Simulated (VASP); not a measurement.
# Electronic density of states of GdN, spin by spin

GdN, cubic, space group Fm3̄m (No. 225), with a = 4.965 Å. A PBE+U-D3(BJ) calculation with U = 7 eV on Gd f in VASP (11 × 11 × 11 k-points). The cell was relaxed with PBE+U-D3(BJ). Zero is the Fermi level. The minority spin is drawn to the left.

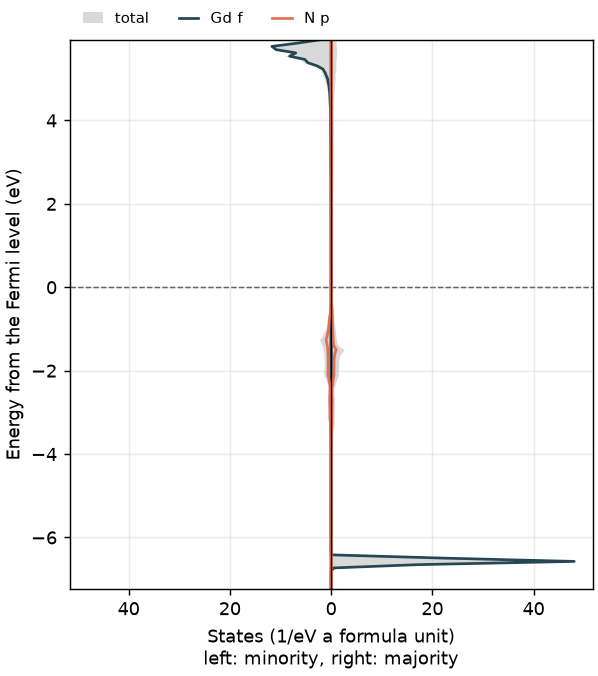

The majority spin holds 7.00 more electrons a formula unit than the minority spin, so the spin moment is 7.00 μB. Of the few simple magnetic orders tried, parallel moments have the lowest energy. The curves by orbital count only what lies inside spheres round the atoms.

The run (VASP, SCF and DOS, PBE+U+D3(BJ), spin-polarised, GdN, 2 atoms, k-mesh 11×11×11, cutoff 520 eV) took 27 s on 4 MPI ranks of Intel Xeon 6975P-C (Granite Rapids), shared host.
